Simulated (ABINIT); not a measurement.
**A GW chain in ABINIT: Ca2Ge (Fm-3m)**

How does a plane-wave GW calculation on Ca2Ge (Fm-3m) run from the first input to the gap?

Program: ABINIT 10.8.3. Level of theory: LDA and many-body steps on it, plane waves. Results are calculated unless marked as measured.

## Step 1: Starting point

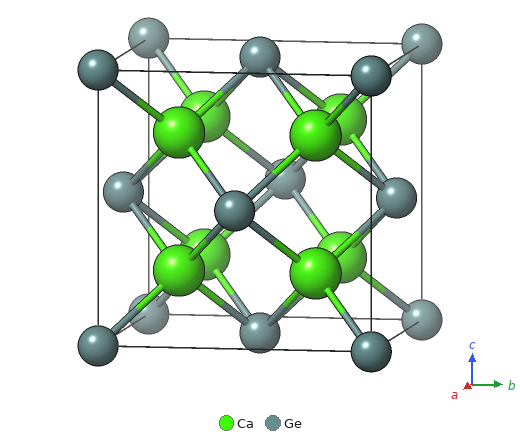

The cell as given, slightly off an axis (calcium green, germanium teal). This picture shows the conventional cell, with its axes. Some periodic images of atoms are drawn too.

The cell and positions are those that the Materials Project relaxed with its own functionals (PBE, PBE+U or r2SCAN), kept fixed.

## Step 2: Ground state

This step: ABINIT 10.8.3; DFT, LDA, plane waves, norm-conserving pseudopotentials.

The ground-state density comes first.

File run.abi:

```
acell 3*1.0 Angstrom
rprim 
  -0.000000000000 3.593705330000 3.593705330000
  3.593705330000 -0.000000000000 3.593705330000
  3.593705330000 3.593705330000 -0.000000000000
ntypat 2
znucl 20 32
natom 3
typat 1 1 2
xred 
  0.750000000000 0.750000000000 0.750000000000
  0.250000000000 0.250000000000 0.250000000000
  0.000000000000 0.000000000000 0.000000000000
pp_dirpath "pseudos"
pseudos "Ca.upf, Ge.upf"
ecut 35
ngkpt 6 6 6
nshiftk 1
shiftk 0 0 0
kptopt 1
chksymbreak 0
nband 22
occopt 1
tolvrs 1e-10
nstep 60
prtwf 0
optforces 0
optstress 0
indata_prefix "in"
outdata_prefix "out"
tmpdata_prefix "tmp"
```

Launch:

```sh
$ OMP_NUM_THREADS=1 mpirun -n 4 abinit run.abi > log
```

Numbers of over 12 decimals in the logs are rounded to 6 here.

What it wrote:

```text
.Version 10.8.3 of ABINIT. v10.8.2 released Aug 2026.

 Symmetries : space group Fm -3 m (#225); Bravais cF (face-center cubic)
================================================================================
 Values of the parameters that define the memory need of the present run
     intxc =       0    ionmov =       0      iscf =       7    lmnmax =       6
     lnmax =       6     mgfft =      54  mpssoang =       3    mqgrid =    3001
     natom =       3  nloc_mem =       1    nspden =       1   nspinor =       1
    nsppol =       1      nsym =      48    n1xccc =    2501    ntypat =       2
    occopt =       1   xclevel =       1
-    mband =          22        mffmem =           1         mkmem =           4
       mpw =        6233          nfft =      157464          nkpt =          16
================================================================================
  Rough estimation (10% accuracy) of disk space for files :
================================================================================

--------------------------------------------------------------------------------
------------- Echo of variables that govern the present computation ------------
--------------------------------------------------------------------------------
 -outvars: echo values of preprocessed input variables --------
            acell      1.8897261259E+00  1.8897261259E+00  1.8897261259E+00 Bohr

      chksymbreak           0
             ecut      3.50000000E+01 Hartree
-          fftalg         312

              ixc       -1012
              kpt      0.00000000E+00  0.00000000E+00  0.00000000E+00
                       1.66666667E-01  0.00000000E+00  0.00000000E+00
                       3.33333333E-01  0.00000000E+00  0.00000000E+00
                       5.00000000E-01  0.00000000E+00  0.00000000E+00
                       1.66666667E-01  1.66666667E-01  0.00000000E+00
                       3.33333333E-01  1.66666667E-01  0.00000000E+00
                       5.00000000E-01  1.66666667E-01  0.00000000E+00
                      -3.33333333E-01  1.66666667E-01  0.00000000E+00
                      -1.66666667E-01  1.66666667E-01  0.00000000E+00
   [... 5 further rows ...]
                      -3.33333333E-01  3.33333333E-01  1.66666667E-01
                      -3.33333333E-01  5.00000000E-01  1.66666667E-01
         kptrlatt        6    0    0      0    6    0      0    0    6
          kptrlen      5.76245543E+01
P           mkmem           4
            natom           3
            nband          22
            ngfft          54      54      54
             nkpt          16
            nstep          60
             nsym          48
           ntypat           2
              occ      2.000000  2.000000  2.000000  2.000000  2.000000  2.000000
                       2.000000  2.000000  2.000000  2.000000  2.000000  2.000000
                       2.000000  2.000000  2.000000  2.000000  2.000000  0.000000
                       0.000000  0.000000  0.000000  0.000000
        optforces           0
        optstress           0
            prtwf           0
            rprim     -0.0000000000E+00  3.5937053300E+00  3.5937053300E+00
[...]
spgroup         225

           tolvrs      1.00000000E-10

             xred      7.5000000000E-01  7.5000000000E-01  7.5000000000E-01
[...]
znucl       20.00000   32.00000

================================================================================

 chkinp: Checking input parameters for consistency.

================================================================================
== DATASET  1 ==================================================================
-   mpi_nproc: 4, omp_nthreads: 1 (-1 if OMP is not activated)

--- !DatasetInfo
iteration_state: {dtset: 1, }
dimensions: {natom: 3, nkpt: 16, mband: 22, nsppol: 1, nspinor: 1, nspden: 1, mpw: 6233, }
cutoff_energies: {ecut:  35.0, pawecutdg:  -1.0, }
electrons: {nelect:   3.40000000E+01, charge:   0.00000000E+00, occopt:   1.00000000E+00, tsmear:   1.00000000E-02, }

 Real(R)+Recip(G) space primitive vectors, cartesian coordinates (Bohr,Bohr^-1):
 R(1)=  0.0000000  6.7911189  6.7911189  G(1)= -0.0736256  0.0736256  0.0736256
 R(2)=  6.7911189  0.0000000  6.7911189  G(2)=  0.0736256 -0.0736256  0.0736256
 R(3)=  6.7911189  6.7911189  0.0000000  G(3)=  0.0736256  0.0736256 -0.0736256
 Unit cell volume ucvol=  6.2640323E+02 bohr^3
 Angles (23,13,12)=  6.00000000E+01  6.00000000E+01  6.00000000E+01 degrees

 getcut: wavevector=  0.0000  0.0000  0.0000  ngfft=  54  54  54
         ecut(hartree)=     35.000   => boxcut(ratio)=   2.11197

--- Pseudopotential description ------------------------------------------------
- Ca Generated using ONCVPSP code by D. R. Hamann
- 20.00000  10.00000  180309                  znucl, zion, pspdat
12 -1012 2 -1 1724                            pspcod,pspxc,lmax,lloc,mmax
     nproj     2     2     2
  pspatm : epsatm=   12.51424511
         --- l  ekb(1:nproj) -->
[...]
pspatm: atomic psp has been read  and splines computed

- Ge Generated using ONCVPSP code by D. R. Hamann
- 32.00000  14.00000  201201                  znucl, zion, pspdat
12 -1012 2 -1 1524                            pspcod,pspxc,lmax,lloc,mmax
     nproj     2     2     2
  pspatm : epsatm=   30.29532310
         --- l  ekb(1:nproj) -->
[...]
pspatm: atomic psp has been read  and splines computed

   1.88100965E+03                                ecore*ucvol(ha*bohr**3)
--------------------------------------------------------------------------------

_setup2: Arith. and geom. avg. npw (full set) are    6194.023    6194.005

================================================================================

--- !BeginCycle
iteration_state: {dtset: 1, }
solver: {iscf: 7, nstep: 60, nline: 4, wfoptalg: 0, }
tolerances: {tolvrs: 1.00E-10, }

     iter   Etot(hartree)      deltaE(h)  residm     vres2
 ETOT  1  -164.01960293935    -1.640E+02 8.261E-01 1.338E+03
 ETOT  2  -166.19657673725    -2.177E+00 5.351E-02 4.190E+03
 ETOT  3  -166.54000238966    -3.434E-01 2.996E-02 1.018E+03
 ETOT  4  -166.64799713303    -1.080E-01 1.303E-02 3.869E+01
 ETOT  5  -166.65273300215    -4.736E-03 5.677E-03 3.563E+00
 ETOT  6  -166.65308371441    -3.507E-04 5.694E-03 8.042E-02
 ETOT  7  -166.65309157328    -7.859E-06 2.897E-03 1.036E-02
 ETOT  8  -166.65309236975    -7.965E-07 1.988E-03 1.500E-02
 ETOT  9  -166.65309382720    -1.457E-06 9.053E-04 3.667E-04
 ETOT 10  -166.65309387311    -4.591E-08 9.929E-04 7.417E-07
 ETOT 11  -166.65309387382    -7.164E-10 4.367E-04 1.004E-06
 ETOT 12  -166.65309387398    -1.551E-10 4.783E-04 2.694E-07
 ETOT 13  -166.65309387401    -3.300E-11 2.928E-04 2.795E-09
 ETOT 14  -166.65309387401     1.279E-12 3.000E-04 8.710E-10
 ETOT 15  -166.65309387400     5.258E-12 1.869E-04 2.960E-10
 ETOT 16  -166.65309387402    -1.648E-11 1.847E-04 2.361E-12

 At SCF step   16       vres2   =  2.36E-12 < tolvrs=  1.00E-10 =>converged.

--- !ResultsGS
iteration_state: {dtset: 1, }
comment   : Summary of ground state results
lattice_vectors:
- [ -0.0000000,   6.7911189,   6.7911189, ]
- [  6.7911189,  -0.0000000,   6.7911189, ]
- [  6.7911189,   6.7911189,  -0.0000000, ]
lattice_lengths: [   9.60409,    9.60409,    9.60409, ]
lattice_angles: [ 60.000,  60.000,  60.000, ] # degrees, (23, 13, 12)
lattice_volume:   6.2640323E+02
convergence: {deltae: -1.648E-11, res2:  2.361E-12, residm:  1.847E-04, diffor:  0.000E+00, }
etotal    :  -1.66653094E+02
entropy   :   0.00000000E+00
fermie    :   1.26399375E-01
cartesian_stress_tensor: null
pressure_GPa: null
xred      :
- [  7.5000E-01,   7.5000E-01,   7.5000E-01, Ca]
- [  2.5000E-01,   2.5000E-01,   2.5000E-01, Ca]
- [  0.0000E+00,   0.0000E+00,   0.0000E+00, Ge]
cartesian_forces: null
force_length_stats: {min: null, max: null, mean: null, }

 Integrated electronic density in atomic spheres:
 ------------------------------------------------
 Atom  Sphere_radius  Integrated_density
[...]
2        2.00000          7.58149502
    3        2.00000         11.55149944
================================================================================

 ----iterations are completed or convergence reached----

 Mean square residual over all n,k,spin=   35.649E-07; max=  18.467E-05
 reduced coordinates (array xred) for    3 atoms
       0.750000000000      0.750000000000      0.750000000000
       0.250000000000      0.250000000000      0.250000000000
       0.000000000000      0.000000000000      0.000000000000
 rms dE/dt=  0.0000E+00; max dE/dt=  0.0000E+00; dE/dt below (all hartree)
    1       0.000000000000      0.000000000000      0.000000000000
    2       0.000000000000      0.000000000000      0.000000000000
    3       0.000000000000      0.000000000000      0.000000000000

 cartesian coordinates (angstrom) at end:
    1      5.390558     5.390558     5.390558
    2      1.796853     1.796853     1.796853
    3      0.000000     0.000000     0.000000
 length scales=  1.889726125908  1.889726125908  1.889726125908 bohr
              =  1.000000000000  1.000000000000  1.000000000000 angstroms
 prteigrs : about to open file out_EIG
 Fermi (or HOMO) energy (hartree) =   0.12640   Average Vxc (hartree)=  -0.32943
 Eigenvalues (hartree) for nkpt=  16  k points:
 kpt#   1, nband= 22, wtk=  0.00463, kpt=  0.0000  0.0000  0.0000 (reduced coord)
  -1.35584   -1.35421   -0.70687   -0.70687   -0.70687   -0.70596   -0.70596   -0.66819
  -0.66819   -0.66819   -0.66360   -0.66360   -0.66360   -0.14246    0.11188    0.11188
   0.11188    0.16926    0.19299    0.19299    0.30812    0.30816
 prteigrs : prtvol=0 or 1, do not print more k-points.

--- !EnergyTerms
iteration_state     : {dtset: 1, }
comment             : Components of total free energy in Hartree
kinetic             :  9.32968010972728E+01
hartree             :  5.04537386665974E+01
xc                  : -3.59686042710462E+01
Ewald energy        : -9.13927497086778E+01
psp_core            :  3.00287348631203E+00
local_psp           : -1.46148209551923E+02
non_local_psp       : -3.98969435925553E+01
total_energy        : -1.66653093874020E+02
total_energy_eV     : -4.53486170649370E+03
band_energy         : -2.01332121229138E+01

== END DATASET(S) ==============================================================
================================================================================

 -outvars: echo values of variables after computation  --------
           etotal     -1.6665309387E+02
            nband          22
             nkpt          16
          spgroup         225
 [... the other variables as echoed above ...]

 Calculation completed.
```

The job ended after 58 s (4 MPI ranks of Arm Neoverse N1, shared host; peak memory 0.4 GiB; 3.9 min of CPU time).

This step gave:

```yaml
total_energy: -4534.8617 eV
gap: 0.5483 eV
k_of_the_valence_top: 0.5, 0.5, 0
k_of_the_conduction_bottom: 0.5, 0.5, 0
least_direct_gap: 0.5483 eV
```

The gap is direct, at (0.500, 0.500, 0.000).

## Step 3: Empty states on the mesh, 2×2×2 mesh, 59 bands

The sums over transitions need many empty states on a uniform mesh; this step solves for them.

Edit run.abi of step 2 so:

```diff
@@ -16,3 +16,3 @@
 ecut 35
-ngkpt 6 6 6
+ngkpt 2 2 2
 nshiftk 1
@@ -21,9 +21,10 @@
 chksymbreak 0
-nband 22
-occopt 1
-tolvrs 1e-10
+iscf -2
+irdden 1
+istwfk *1
+nband 59
+nbdbuf 4
+tolwfr 1e-09
 nstep 60
-prtwf 0
-optforces 0
-optstress 0
+prtvol 0
 indata_prefix "in"
```

What it wrote:

```text
.Version 10.8.3 of ABINIT. v10.8.2 released Aug 2026.

 Symmetries : space group Fm -3 m (#225); Bravais cF (face-center cubic)
[... echo of the input left out ...]
== DATASET  1 ==================================================================
-   mpi_nproc: 4, omp_nthreads: 1 (-1 if OMP is not activated)
-    --> not optimal distribution: autoparal keyword recommended in input file <--

--- !DatasetInfo
iteration_state: {dtset: 1, }
dimensions: {natom: 3, nkpt: 3, mband: 59, nsppol: 1, nspinor: 1, nspden: 1, mpw: 6230, }
cutoff_energies: {ecut:  35.0, pawecutdg:  -1.0, }
electrons: {nelect:   3.40000000E+01, charge:   0.00000000E+00, occopt:   1.00000000E+00, tsmear:   1.00000000E-02, }

 Real(R)+Recip(G) space primitive vectors, cartesian coordinates (Bohr,Bohr^-1):
 R(1)=  0.0000000  6.7911189  6.7911189  G(1)= -0.0736256  0.0736256  0.0736256
 R(2)=  6.7911189  0.0000000  6.7911189  G(2)=  0.0736256 -0.0736256  0.0736256
 R(3)=  6.7911189  6.7911189  0.0000000  G(3)=  0.0736256  0.0736256 -0.0736256
 Unit cell volume ucvol=  6.2640323E+02 bohr^3
 Angles (23,13,12)=  6.00000000E+01  6.00000000E+01  6.00000000E+01 degrees

 getcut: wavevector=  0.0000  0.0000  0.0000  ngfft=  54  54  54
         ecut(hartree)=     35.000   => boxcut(ratio)=   2.11197

--- Pseudopotential description ------------------------------------------------
- Ca Generated using ONCVPSP code by D. R. Hamann
- 20.00000  10.00000  180309                  znucl, zion, pspdat
12 -1012 2 -1 1724                            pspcod,pspxc,lmax,lloc,mmax
     nproj     2     2     2
  pspatm : epsatm=   12.51424511
         --- l  ekb(1:nproj) -->
             0   10.026170    0.975458
             1    2.942990    0.445396
             2   -3.490458   -1.115963
 pspatm: atomic psp has been read  and splines computed

- Ge Generated using ONCVPSP code by D. R. Hamann
- 32.00000  14.00000  201201                  znucl, zion, pspdat
12 -1012 2 -1 1524                            pspcod,pspxc,lmax,lloc,mmax
     nproj     2     2     2
  pspatm : epsatm=   30.29532310
         --- l  ekb(1:nproj) -->
[...]
pspatm: atomic psp has been read  and splines computed

--------------------------------------------------------------------------------

================================================================================
 prteigrs : about to open file out_EIG
 Non-SCF case, kpt    1 (  0.00000  0.00000  0.00000), residuals and eigenvalues=
  4.56E-10  9.57E-10  3.39E-10  3.76E-10  9.39E-10  6.17E-10  6.60E-10  2.23E-10
  3.99E-10  5.33E-10  4.62E-10  7.10E-10  8.90E-10  6.04E-10  1.21E-10  1.84E-10
  2.61E-10  4.23E-10  5.66E-10  7.51E-10  2.22E-10  4.58E-10  6.69E-10  2.22E-10
[...]
-1.3558E+00 -1.3542E+00 -7.0687E-01 -7.0687E-01 -7.0687E-01 -7.0596E-01
 -7.0596E-01 -6.6819E-01 -6.6819E-01 -6.6819E-01 -6.6360E-01 -6.6360E-01
 -6.6360E-01 -1.4246E-01  1.1188E-01  1.1188E-01  1.1188E-01  1.6926E-01
[...]
8.1699E-01  8.1699E-01  8.5671E-01  8.5671E-01  8.5671E-01  8.8440E-01
  8.8440E-01  1.0253E+00  1.0253E+00  1.0253E+00  1.0482E+00  1.0482E+00
  1.0482E+00  1.0674E+00  1.0680E+00  1.0682E+00  1.0690E+00
 prteigrs : prtvol=0 or 1, do not print more k-points.

--- !ResultsGS
iteration_state: {dtset: 1, }
comment   : Summary of ground state results
lattice_vectors:
- [ -0.0000000,   6.7911189,   6.7911189, ]
- [  6.7911189,  -0.0000000,   6.7911189, ]
- [  6.7911189,   6.7911189,  -0.0000000, ]
lattice_lengths: [   9.60409,    9.60409,    9.60409, ]
lattice_angles: [ 60.000,  60.000,  60.000, ] # degrees, (23, 13, 12)
lattice_volume:   6.2640323E+02
convergence: {deltae:  0.000E+00, res2:  0.000E+00, residm:  9.997E-10, diffor:  0.000E+00, }
etotal    :  -1.66653094E+02
entropy   :   0.00000000E+00
fermie    :   1.26399375E-01
cartesian_stress_tensor: null
pressure_GPa: null
xred      :
- [  7.5000E-01,   7.5000E-01,   7.5000E-01, Ca]
- [  2.5000E-01,   2.5000E-01,   2.5000E-01, Ca]
- [  0.0000E+00,   0.0000E+00,   0.0000E+00, Ge]
cartesian_forces: null
force_length_stats: {min: null, max: null, mean: null, }

 Integrated electronic density in atomic spheres:
 ------------------------------------------------
 Atom  Sphere_radius  Integrated_density
[...]
================================================================================

 ----iterations are completed or convergence reached----

 Mean square residual over all n,k,spin=   50.977E-11; max=  99.975E-11
 reduced coordinates (array xred) for    3 atoms
[...]
0.000000000000      0.000000000000      0.000000000000

 cartesian coordinates (angstrom) at end:
    1      5.390558     5.390558     5.390558
    2      1.796853     1.796853     1.796853
    3      0.000000     0.000000     0.000000
 length scales=  1.889726125908  1.889726125908  1.889726125908 bohr
              =  1.000000000000  1.000000000000  1.000000000000 angstroms
 prteigrs : about to open file out_EIG
 Eigenvalues (hartree) for nkpt=   3  k points:
 kpt#   1, nband= 59, wtk=  0.12500, kpt=  0.0000  0.0000  0.0000 (reduced coord)
[...]
0.74219    0.81699    0.81699    0.81699    0.85671    0.85671    0.85671    0.88440
   0.88440    1.02532    1.02532    1.02532    1.04820    1.04820    1.04820    1.06743
   1.06798    1.06825    1.06901
 prteigrs : prtvol=0 or 1, do not print more k-points.

== END DATASET(S) ==============================================================
================================================================================

 -outvars: echo values of variables after computation  --------
            nband          59
             nkpt           3
          spgroup         225
 [... the other variables as echoed above ...]

 Calculation completed.
```

It took 27 s on 4 MPI ranks; peak memory 0.3 GiB.

Numbers from this step:

- gap: 0.5483 eV
- k of the valence top: 0.5, 0.5, 0
- k of the conduction bottom: 0.5, 0.5, 0
- least direct gap: 0.5483 eV
- k points computed: 3
- lowest point of the top converged band, above the valence top: 23.17 eV

On this mesh the gap is 0.548 eV.

(Continued in part 2 of 2.)

[Paths, hosts, dates, memory and timing lines, banners, echoed tables and standing remarks are left out of the program output.]

[Logs are printed without paths, hosts, clocks, repeated set-up lines and the standing remarks that a program may print on its own settings, such as how far it seeks lower states.]

[Runs of the session that timed out or met a known fault of the program may be left out.]

[Hosts, paths, dates, database ids (printed as entryN), source tags and the programs' standing remarks are cut or masked in the printed files.]

[G0W0 gaps are taken among the corrected bands and points alone; a level outside them can change the order at an edge.]

[Where the unnamed code stands beside ABINIT at settings called matched, ABINIT's density can come from a denser mesh and the files from another edition; pairs whose starting gaps differed by over 0.03 eV were left out, so agreement reads better than it is.]
